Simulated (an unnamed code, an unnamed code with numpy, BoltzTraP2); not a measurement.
# Band extrema and thermoelectric coefficients of BN, part 2 of 3

Wanted: the gap, valleys, effective masses and constant-relaxation-time transport of BN.

unnamed code; DFT PBEsol, scalar-relativistic, plane waves, PAW.

So far, gap on the ground-state mesh (eV): step 2 (a first look on a coarse mesh) 4.32; step 3 (k-mesh 12×12×4, smearing width 0.02 eV) 4.19.

The database entry behind the starting cell differs from later determinations by our own check (about 0.3 % short, minor phase), so it need not match the best structure at ambient conditions.

## Step 6: Search between mesh points

input.yaml

```yaml
crystal:
  lattice:
    - [2.4982398241, 0.0, 0.0]
    - [-1.249119912, 2.1635391524, 0.0]
    - [0.0, 0.0, 6.6357]
  atoms:
    - { symbol: B, position: [0.3333333333, 0.6666666667, 0.25] }
    - { symbol: B, position: [0.6666666667, 0.3333333333, 0.75] }
    - { symbol: "N", position: [0.3333333333, 0.6666666667, 0.75] }
    - { symbol: "N", position: [0.6666666667, 0.3333333333, 0.25] }
kpoints:
  mp_grid: { grid: [12, 12, 4] }
hamiltonian:
  xc: pbesol
scf:
  occupations: { method: gaussian, width: 0.01 }
  n_extra_bands: 10
output:
  eigenvalues: true
  eigenstates:
    kpoints:
      - [0.304615777, 0.304615777, 0.0]
      - [0.310890523, 0.301478404, 0.0]
      - [0.304615777, 0.310049866, 0.0]
      - [0.304615777, 0.304615777, 0.016666667]
      - [0.309052692, 0.306239801, 0.0]
      - [0.309052692, 0.298554838, 0.0]
      - [0.309052692, 0.302397319, 0.011785113]
      - [0.309052692, 0.302397319, -0.011785113]
      - [0.304615777, 0.308458258, 0.011785113]
      - [0.304615777, 0.308458258, -0.011785113]
      - [0.298341031, 0.30775315, 0.0]
      - [0.304615777, 0.299181688, 0.0]
      - [0.304615777, 0.304615777, -0.016666667]
      - [0.300178862, 0.302991753, 0.0]
      - [0.300178862, 0.310676716, 0.0]
      - [0.300178862, 0.306834235, -0.011785113]
      - [0.300178862, 0.306834235, 0.011785113]
      - [0.304615777, 0.300773296, -0.011785113]
      - [0.304615777, 0.300773296, 0.011785113]
checkpoint:
  read: start.run
  write: ck
  compress: false
  write_wavefunctions: false
  write_every: 100000
```

The run is started by

```console
dft run input.yaml --threads 4 --pin off --max-ram 9216MiB --backend cpu --events-out ev --progress --plain --runs-dir out
```

Numbers of over 12 decimals in the logs are rounded to 6 here.

Log:

```text
[...]
Crystal: 4 atoms, lattice volume = 35.866 Å³
Basis set: ecut = 420 eV, 689 PW (Γ)
Bands: 18, of which v1, the nominal top of the filled ones, is band 8 counted from 1 (7 counted from 0)
Symmetry: 24 space group operations
[...]
k-points: 57 of 576
[...]
--- Band table (eV; the first three rows and the last of 57) ---
  k-point 0: bands = [... 4 lower, 3.4084, 3.4084, 3.4462, 3.4462, 9.7676, 14.9144, 16.2895, 16.2895, ... 6 higher]
  k-point 1: bands = [... 4 lower, 3.4141, 3.4141, 3.4403, 3.4403, 10.4828, 14.0105, 16.3078, 16.3078, ... 6 higher]
  k-point 2: bands = [... 4 lower, 3.4268, 3.4268, 3.4268, 3.4268, 12.1806, 12.1806, 16.3516, 16.3516, ... 6 higher]
  k-point 56: bands = [... 4 lower, -2.4269, -2.4269, 4.7051, 4.7051, 9.3082, 9.3082, 16.4828, 16.4828, ... 6 higher]
[key lines of the parts left out:]
SCF converged after 2 iterations
Free energy (F): -1067.551881 eV
Fermi energy:    6.800219 eV
```

Run time: 0.89 s. Hardware: 4 threads of Intel Xeon Platinum 8259CL at 2.50GHz (Skylake/Cascade Lake), shared host; peak memory 0.36 GiB; 2.6 s of CPU time.

## Step 7: Curvature at the band edges

The curvature is taken from levels at small steps around each extremum, in 13 directions and at two step lengths.

input.yaml, the sections that differ from step 6:

```yaml
output:
  eigenvalues: true
  eigenstates:
    kpoints:
      - [0.0, -0.5, 0.0]
      - [0.003180858, -0.501590429, 0.0]
      - [0.0, -0.497245296, 0.0]
      - [0.0, -0.5, 0.008448836]
      - [0.002249206, -0.499176733, 0.0]
      - [0.002249206, -0.503072473, 0.0]
      - [0.002249206, -0.501124603, 0.005974229]
      - [0.002249206, -0.501124603, -0.005974229]
      [... 257 more points cut here ...]
# crystal, kpoints, hamiltonian, scf, checkpoint: as in step 6
```

Log:

```text
[...]
Crystal: 4 atoms, lattice volume = 35.866 Å³
Basis set: ecut = 420 eV, 689 PW (Γ)
Bands: 18, of which v1, the nominal top of the filled ones, is band 8 counted from 1 (7 counted from 0)
Symmetry: 24 space group operations
[...]
k-points: 57 of 576
[...]
SCF iter   2: F=-1067.551881 eV  HF=-1067.551881 eV  |F-HF|=2.91e-10  |Δ(HF+E_count)|=   2.07e-9  Δρ=6.91e-7  dr2=9.40e-11  ethr=1.58e-12  ⟨swp⟩=4.1  Hψ=2852  notcnv=0
SCF 1 converged in 2 iterations: F = -1067.551881 eV  dr2 = 9.40e-11
[...]
SCF converged after 2 iterations
Free energy (F): -1067.551881 eV
[...]
Internal energy: -1067.551881 eV  (E = F + TS)
E sigma→0 (E₀):  -1067.551881 eV
Fermi energy:    6.800219 eV
[...]
--- Band table (eV; the first three rows and the last of 57) ---
  k-point 0: bands = [... 4 lower, 3.4084, 3.4084, 3.4462, 3.4462, 9.7676, 14.9144, 16.2895, 16.2895, ... 6 higher]
  k-point 1: bands = [... 4 lower, 3.4141, 3.4141, 3.4403, 3.4403, 10.4828, 14.0105, 16.3078, 16.3078, ... 6 higher]
  k-point 2: bands = [... 4 lower, 3.4268, 3.4268, 3.4268, 3.4268, 12.1806, 12.1806, 16.3516, 16.3516, ... 6 higher]
  k-point 56: bands = [... 4 lower, -2.4269, -2.4269, 4.7051, 4.7051, 9.3082, 9.3082, 16.4828, 16.4828, ... 6 higher]
```

The job ended after 2.4 s (4 threads; peak memory 0.39 GiB).

This step gave:

```
gap                             : 4.141 eV
least direct gap at the extrema : 4.603 eV
```

Principal masses from central differences at 0.008 and 0.03 1/Å; none where several bands meet, where no mass tensor could be fitted or where the gap at the point is too small for a parabola. Band extrema:

| band | point | k1 | k2 | k3 | valleys in the zone | degeneracy | E - E_VBM (eV) | direct gap there (eV) | m1 (m_e) | m2 (m_e) | m3 (m_e) | DOS mass of one valley (m_e) | conductivity mass (m_e) | non-parabolicity (1/eV) |
| --- | --- | --- | --- | --- | --- | --- | --- | --- | --- | --- | --- | --- | --- | --- |
| conduction | M | 0 | -0.5 | 0 | 3 | 1 | 4.141 | 4.626 | 0.257 | 2.22 | 2.93 | 1.19 | 0.64 | - |
| conduction | H | 0.3333 | 0.3333 | -0.5 | 2 | 2 | 4.554 | 4.603 | - | - | - | - | - | - |
| conduction | Γ | 0 | 0 | 0 | 1 | 1 | 5.013 | 6.321 | 0.279 | 0.858 | 0.858 | 0.59 | 0.507 | - |
| valence | Γ-K 0.91 | 0.3045 | 0.3045 | 0 | 6 | 1 | 0 | 4.715 | 0.534 | 2.77 | 5.75 | 2.04 | 1.25 | - |
| valence | H | 0.3333 | 0.3333 | -0.5 | 2 | 2 | -0.0492 | 4.603 | - | - | - | - | - | - |

Cartesian directions of the cell. Directional masses, by row:

| band | point | branch from the edge | offset from the edge (eV) | m along 100 (m_e) | m along 010 (m_e) | m along 001 (m_e) | m along 110 (m_e) | m along 101 (m_e) | m along 011 (m_e) | m along 111 (m_e) |
| --- | --- | --- | --- | --- | --- | --- | --- | --- | --- | --- |
| conduction | M | 1 | 0 | 2.21 | 0.258 | 3.11 | 0.462 | 2.57 | 0.469 | 0.637 |
| conduction | H | 1 | 0 | 0.937 | 0.933 | 1.48 | 0.937 | 3.18 | 3.24 | 2.42 |
| conduction | H | 2 | 0 | 0.937 | 0.933 | 1.48 | 0.937 | 0.694 | 0.695 | 0.678 |
| conduction | Γ | 1 | 0 | 0.858 | 0.858 | 0.279 | 0.858 | 0.421 | 0.421 | 0.507 |
| valence | Γ-K 0.91 | 1 | 0 | 1.36 | 0.67 | 5.66 | 0.564 | 2.2 | 1.2 | 0.807 |
| valence | H | 1 | 0 | 0.624 | 0.63 | 6.03 | 0.624 | 10.8 | 9.81 | 2.68 |
| valence | H | 2 | 0 | 0.624 | 0.63 | 6.03 | 0.624 | 0.605 | 0.603 | 0.531 |

Band alignment, in eV, zero at the valence-band maximum:

|  | energy (eV) |
| --- | --- |
| conduction M | 4.14 |
| conduction H | 4.55 |
| conduction H | 4.55 |
| conduction Γ | 5.01 |
| valence Γ-K 0.91 | 0.00 |
| valence H | -0.05 |
| valence H | -0.05 |

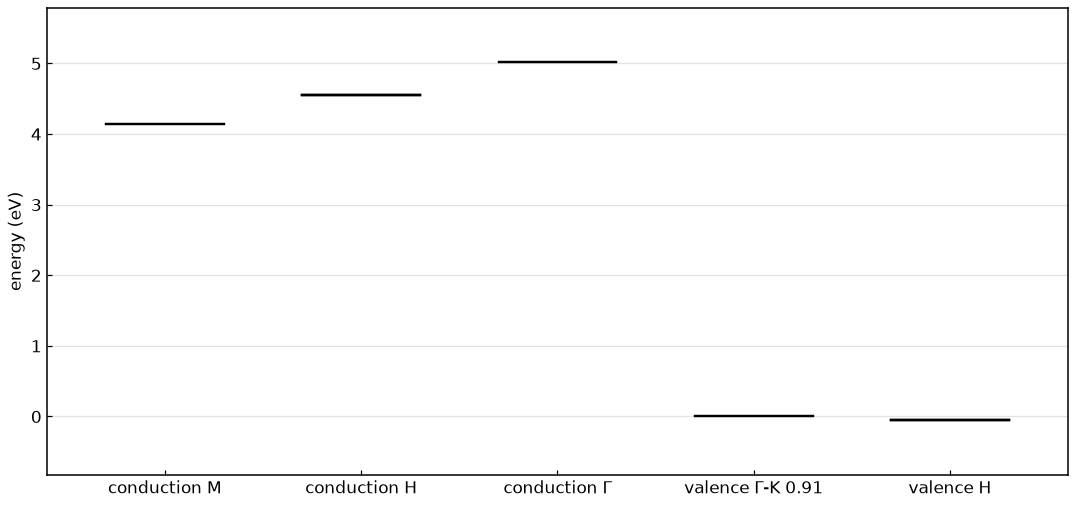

Band alignment.

The refined gap is 4.141 eV, 49 meV under the value on the ground-state mesh, which misses an extremum.

## Step 8: Boltzmann transport at constant relaxation time

Boltzmann transport with one relaxation time: doping only moves the chemical potential, and τ drops out of the Seebeck and Hall coefficients.

This step: DFT PBEsol, scalar-relativistic, plane waves, PAW (unnamed code with numpy post-processing).

This step gave:

| Property | Result |
| --- | --- |
| hole density-of-states mass at 300 K | 7.69 m_e, all valleys |
| electron density-of-states mass at 300 K | 2.44 m_e, all valleys; rough where light |
| gap used | 4.141 eV |

Rigid bands, constant relaxation time; rows that the mesh does not resolve are left out; y agrees with x. Transport, by row, the first 40 of 48 rows:

| T (K) | doping (cm^-3, + holes) | mu - E_VBM (eV) | S x (uV/K) | S z (uV/K) | sigma/tau x (1/(Ω m s)) | sigma/tau z (1/(Ω m s)) | kappa_e/tau x (W/(m K s)) | kappa_e/tau z (W/(m K s)) | S² sigma/tau x (W/(m K² s)) | S² sigma/tau z (W/(m K² s)) | R_H, B along z (cm³/C) | Lorenz number (1e-8 V²/K²) | conductivity mass (m_e) | minority/majority carriers | mean S with tau ~ 1/DOS (uV/K) |
| --- | --- | --- | --- | --- | --- | --- | --- | --- | --- | --- | --- | --- | --- | --- | --- |
| 300 | -1.00e21 | 4.289 | -68.4 | -74.1 | 5.86e19 | 1.29e19 | 4.00e14 | 9.70e13 | 2.74e11 | 7.10e10 | -0.00201 | 2.3 | 0.65 | 4.70e-73 | -42.4 |
| 300 | -3.00e20 | 4.199 | -132.3 | -140.2 | 1.81e19 | 3.86e18 | 1.11e14 | 2.33e13 | 3.17e11 | 7.59e10 | -0.00712 | 2.05 | 0.632 | 5.10e-71 | -100.3 |
| 300 | -1.00e20 | 4.152 | -212.6 | -226.9 | 6.13e18 | 1.22e18 | 3.50e13 | 7.02e12 | 2.77e11 | 6.29e10 | -0.0219 | 1.9 | 0.627 | 9.50e-70 | -175.9 |
| 300 | -3.00e19 | 4.114 | -311 | -327.2 | 1.85e18 | 3.57e17 | 1.02e13 | 2.03e12 | 1.79e11 | 3.82e10 | -0.0736 | 1.84 | 0.626 | 1.40e-68 | -271.5 |
| 300 | -1.00e19 | 4.084 | -404.2 | -420.8 | 6.17e17 | 1.18e17 | 3.36e12 | 6.69e11 | 1.01e11 | 2.09e10 | -0.221 | 1.82 | 0.625 | 1.30e-67 | -363.7 |
| 300 | -3.00e18 | 4.052 | -507.4 | -524.1 | 1.85e17 | 3.53e16 | 1.01e12 | 2.00e11 | 4.77e10 | 9.70e9 | -0.738 | 1.82 | 0.625 | 1.50e-66 | -466.5 |
| 300 | -1.00e18 | 4.023 | -601.9 | -618.6 | 6.17e16 | 1.18e16 | 3.35e11 | 6.66e10 | 2.24e10 | 4.50e9 | -2.21 | 1.82 | 0.625 | 1.40e-65 | -560.9 |
| 300 | -1.00e17 | 3.963 | -800.2 | -817 | 6.17e15 | 1.18e15 | 3.35e10 | 6.66e9 | 3.95e9 | 7.85e8 | -22.1 | 1.81 | 0.625 | 1.40e-63 | -759.2 |
| 300 | 1.00e17 | 0.2219 | 912 | 944.8 | 2.73e15 | 5.75e14 | 1.22e10 | 2.88e9 | 2.27e9 | 5.13e8 | 5.84 | 1.51 | 1.4 | 1.40e-63 | 914.5 |
| 300 | 1.00e18 | 0.1624 | 713.6 | 746.3 | 2.73e16 | 5.75e15 | 1.22e11 | 2.88e10 | 1.39e10 | 3.20e9 | 0.584 | 1.51 | 1.4 | 1.40e-65 | 716.1 |
| 300 | 3.00e18 | 0.1339 | 618.9 | 651.7 | 8.20e16 | 1.72e16 | 3.67e11 | 8.64e10 | 3.14e10 | 7.32e9 | 0.195 | 1.51 | 1.4 | 1.50e-66 | 621.5 |
| 300 | 1.00e19 | 0.1026 | 515.2 | 547.9 | 2.73e17 | 5.75e16 | 1.23e12 | 2.88e11 | 7.25e10 | 1.73e10 | 0.0588 | 1.51 | 1.4 | 1.40e-67 | 517.9 |
| 300 | 3.00e19 | 0.0738 | 420.7 | 453.2 | 8.18e17 | 1.73e17 | 3.69e12 | 8.68e11 | 1.45e11 | 3.55e10 | 0.0199 | 1.52 | 1.4 | 1.50e-68 | 423.8 |
| 300 | 1.00e20 | 0.0412 | 317.5 | 349.5 | 2.71e18 | 5.82e17 | 1.24e13 | 2.94e12 | 2.73e11 | 7.11e10 | 0.00633 | 1.54 | 1.41 | 1.30e-69 | 321.8 |
| 300 | 3.00e20 | 0.0083 | 224.5 | 254.8 | 7.98e18 | 1.79e18 | 3.84e13 | 9.16e12 | 4.02e11 | 1.16e11 | 0.00265 | 1.61 | 1.43 | 1.20e-70 | 232 |
| 300 | 1.00e21 | -0.0402 | 127.6 | 150.3 | 2.54e19 | 6.51e18 | 1.41e14 | 3.53e13 | 4.14e11 | 1.47e11 | 0.00207 | 1.85 | 1.47 | 5.50e-72 | 141.5 |
| 600 | -1.00e21 | 4.274 | -125.7 | -146.6 | 5.73e19 | 1.38e19 | 7.26e14 | 2.01e14 | 9.05e11 | 2.97e11 | -0.0019 | 2.14 | 0.658 | 1.40e-36 | -84.9 |
| 600 | -3.00e20 | 4.167 | -209.9 | -226.9 | 1.77e19 | 3.98e18 | 2.07e14 | 5.42e13 | 7.78e11 | 2.05e11 | -0.00677 | 1.99 | 0.645 | 3.70e-35 | -166 |
| 600 | -1.00e20 | 4.097 | -298.4 | -315.7 | 5.94e18 | 1.30e18 | 6.74e13 | 1.71e13 | 5.29e11 | 1.30e11 | -0.0207 | 1.92 | 0.641 | 4.30e-34 | -253.1 |
| 600 | -3.00e19 | 4.03 | -399.9 | -417.6 | 1.79e18 | 3.88e17 | 2.00e13 | 5.03e12 | 2.86e11 | 6.77e10 | -0.0693 | 1.89 | 0.64 | 5.30e-33 | -354 |
| 600 | -1.00e19 | 3.972 | -493.9 | -511.7 | 5.96e17 | 1.29e17 | 6.65e12 | 1.67e12 | 1.46e11 | 3.38e10 | -0.208 | 1.89 | 0.64 | 4.90e-32 | -447.9 |
| 600 | -3.00e18 | 3.909 | -597.5 | -615.3 | 1.79e17 | 3.87e16 | 1.99e12 | 4.99e11 | 6.39e10 | 1.46e10 | -0.695 | 1.88 | 0.639 | 5.50e-31 | -551.3 |
| 600 | -1.00e18 | 3.852 | -692.1 | -709.9 | 5.97e16 | 1.29e16 | 6.64e11 | 1.66e11 | 2.86e10 | 6.50e9 | -2.08 | 1.88 | 0.639 | 4.90e-30 | -645.9 |
| 600 | -1.00e17 | 3.733 | -890.5 | -908.3 | 5.97e15 | 1.29e15 | 6.64e10 | 1.66e10 | 4.73e9 | 1.06e9 | -20.9 | 1.88 | 0.639 | 4.90e-28 | -844.3 |
| 600 | 1.00e17 | 0.482 | 979.1 | 1000 | 2.64e15 | 6.90e14 | 2.49e10 | 6.69e9 | 2.53e9 | 6.90e8 | 36 | 1.58 | 1.42 | 4.90e-28 | 986.5 |
| 600 | 1.00e18 | 0.3629 | 780.7 | 801.6 | 2.64e16 | 6.90e15 | 2.49e11 | 6.69e10 | 1.61e10 | 4.43e9 | 3.6 | 1.58 | 1.42 | 4.90e-30 | 788 |
| 600 | 3.00e18 | 0.3061 | 686 | 706.9 | 7.92e16 | 2.07e16 | 7.48e11 | 2.01e11 | 3.73e10 | 1.03e10 | 1.2 | 1.58 | 1.42 | 5.50e-31 | 693.4 |
| 600 | 1.00e19 | 0.2437 | 582.3 | 603.1 | 2.64e17 | 6.90e16 | 2.49e12 | 6.70e11 | 8.95e10 | 2.51e10 | 0.361 | 1.58 | 1.42 | 4.90e-32 | 589.6 |
| 600 | 3.00e19 | 0.1864 | 487.7 | 508.4 | 7.92e17 | 2.07e17 | 7.50e12 | 2.02e12 | 1.88e11 | 5.36e10 | 0.121 | 1.58 | 1.42 | 5.40e-33 | 495 |
| 600 | 1.00e20 | 0.1226 | 384.1 | 404.4 | 2.64e18 | 6.95e17 | 2.52e13 | 6.79e12 | 3.89e11 | 1.14e11 | 0.0374 | 1.59 | 1.42 | 4.70e-34 | 391.5 |
| 600 | 3.00e20 | 0.0613 | 290 | 309.1 | 7.89e18 | 2.11e18 | 7.69e13 | 2.09e13 | 6.64e11 | 2.02e11 | 0.0134 | 1.63 | 1.42 | 4.80e-35 | 297.3 |
| 600 | 1.00e21 | -0.0182 | 188.6 | 203.5 | 2.63e19 | 7.40e18 | 2.74e14 | 7.73e13 | 9.35e11 | 3.06e11 | 0.00511 | 1.74 | 1.41 | 3.10e-36 | 194.2 |
| 900 | -1.00e21 | 4.245 | -171.6 | -196.4 | 5.52e19 | 1.45e19 | 1.01e15 | 2.86e14 | 1.63e12 | 5.59e11 | -0.00176 | 2.05 | 0.677 | 2.90e-24 | -119 |
| 900 | -3.00e20 | 4.117 | -262.8 | -287.5 | 1.70e19 | 4.19e18 | 2.97e14 | 8.35e13 | 1.18e12 | 3.46e11 | -0.00628 | 1.97 | 0.664 | 5.00e-23 | -209.8 |
| 900 | -1.00e20 | 4.021 | -353.7 | -378.4 | 5.72e18 | 1.38e18 | 9.81e13 | 2.74e13 | 7.15e11 | 1.98e11 | -0.0192 | 1.94 | 0.66 | 5.10e-22 | -300.3 |
| 900 | -3.00e19 | 3.924 | -456.1 | -480.8 | 1.72e18 | 4.12e17 | 2.93e13 | 8.17e12 | 3.58e11 | 9.53e10 | -0.0643 | 1.93 | 0.659 | 5.90e-21 | -402.6 |
| 900 | -1.00e19 | 3.838 | -550.4 | -575.1 | 5.74e17 | 1.37e17 | 9.76e12 | 2.72e12 | 1.74e11 | 4.54e10 | -0.193 | 1.92 | 0.658 | 5.40e-20 | -496.8 |
| 900 | -3.00e18 | 3.744 | -654 | -678.7 | 1.72e17 | 4.12e16 | 2.93e12 | 8.14e11 | 7.36e10 | 1.90e10 | -0.645 | 1.92 | 0.658 | 6.10e-19 | -600.4 |
| 900 | -1.00e18 | 3.659 | -748.6 | -773.3 | 5.74e16 | 1.37e16 | 9.75e11 | 2.71e11 | 3.22e10 | 8.20e9 | -1.94 | 1.92 | 0.658 | 5.50e-18 | -695.1 |
| 900 | -1.00e17 | 3.48 | -947 | -971.7 | 5.74e15 | 1.37e15 | 9.75e10 | 2.71e10 | 5.15e9 | 1.30e9 | -19.4 | 1.92 | 0.658 | 5.50e-16 | -893.5 |

Mean of the diagonal. The Seebeck coefficient by p-type doping:

| p-type doping (cm^-3) | 300 K (μV/K) | 600 K (μV/K) | 900 K (μV/K) |
| --- | --- | --- | --- |
| 1.0e17 | 923 | 986 | 1022 |
| 1.0e18 | 724 | 788 | 824 |
| 3.0e18 | 630 | 693 | 729 |
| 1.0e19 | 526 | 589 | 625 |
| 3.0e19 | 432 | 495 | 531 |
| 1.0e20 | 328 | 391 | 427 |
| 3.0e20 | 235 | 296 | 332 |
| 1.0e21 | 135 | 194 | 229 |

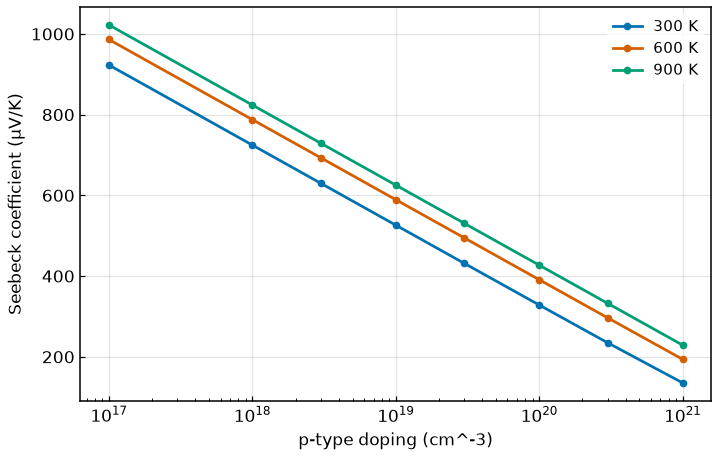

Seebeck coefficient, plotted against p-type doping.

The density of states has structure finer than the step of the table below, so its rows give means over 0.5 eV, whole bins alone (the curve runs from -1.5 to 5.62 eV). Peaks (eV: height): -0.06: 0.903, 4.66: 1.46.

Density of states against energy, zero at the valence-band maximum; means over each step:

| energy (eV) | density of states (states/eV/cell) |
| --- | --- |
| -1.0 | 1.06 |
| -0.5 | 1.01 |
| 0.0 | 0.376 |
| 0.5 | 0 |
| 1.0 | 0 |
| 1.5 | 0 |
| 2.0 | 0 |
| 2.5 | 0 |
| 3.0 | 0 |
| 3.5 | 0 |
| 4.0 | 0.0444 |
| 4.5 | 0.853 |
| 5.0 | 1.07 |

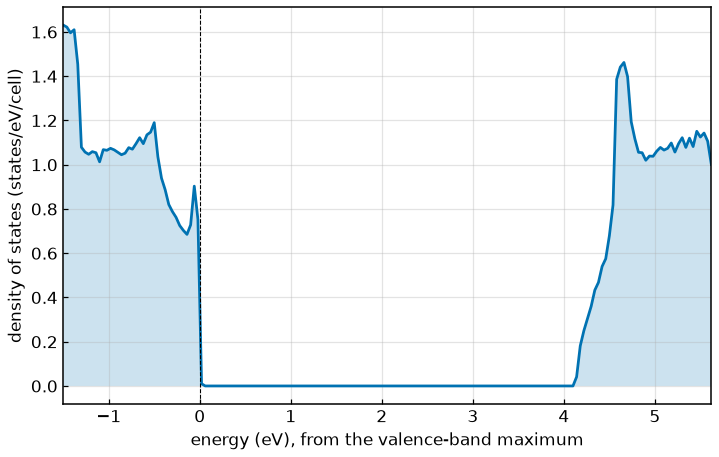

Density of states, plotted against energy.

Settings: bands on 30×30×10 points, 3354 star functions (5 a point), sums on 175×175×55; no shift of the gap.

The thermal density-of-states mass of electrons, 2.4 mₑ, agrees with 2.5 mₑ from the curvature and the valley count.

[end of part 2 of 3]

[Launcher and loader lines and one remark on files are left out of these logs.]

[Logs are printed without paths, hosts, clocks, repeated set-up lines and the standing remarks that a program may print on its own settings, such as how far it seeks lower states.]

[Hosts, paths, dates, database ids (printed as entryN), source tags and the programs' standing remarks are cut or masked in the printed files.]
